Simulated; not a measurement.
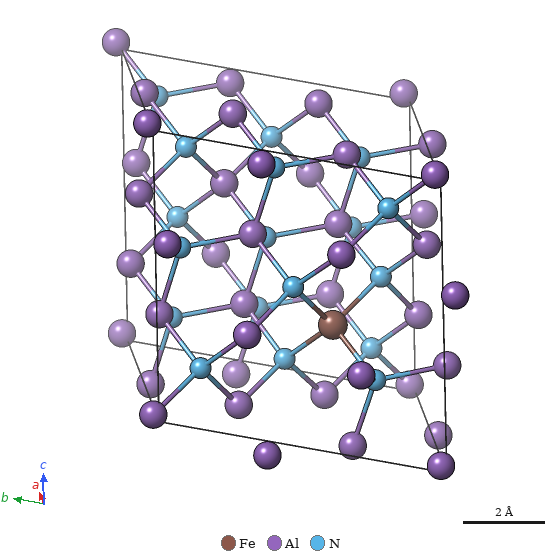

View from a general direction, drawn as a ball-and-stick model. The edges of the supercell are marked. The host is AlN, in a cell of 36 sites, and the cell is neutral.

Q: Identify the point defect.

A: Iron on an aluminium site (a substitutional impurity). It is bonded to four N in a tetrahedral arrangement at about 1.9 Å.

Calculation details: DFT LDA, scalar-relativistic, plane waves, PAW; cutoff 420 eV, Brillouin-zone sampling on a 2×2×2 mesh, Gaussian smearing of 0.01 eV, collinear spins.

Q: Is there a net moment in the defective cell?

A: Yes, a net moment of 5.0 μB per cell in this solution.

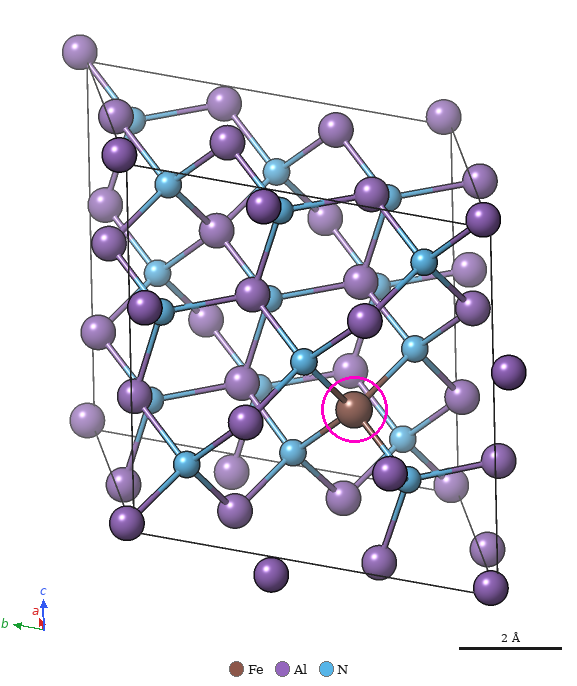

The same cell with a ring at the defect's site.

The atoms were relaxed in the host's cell with DFT LDA, scalar-relativistic, plane waves, PAW.

Time and hardware: the LDA relaxation behind this (36 atoms in its input) took 49 s of wall time on 4 threads of Intel Xeon at 2.7 GHz, with a peak memory of 1.2 GiB. The machine was shared with other jobs. The program was a development build.
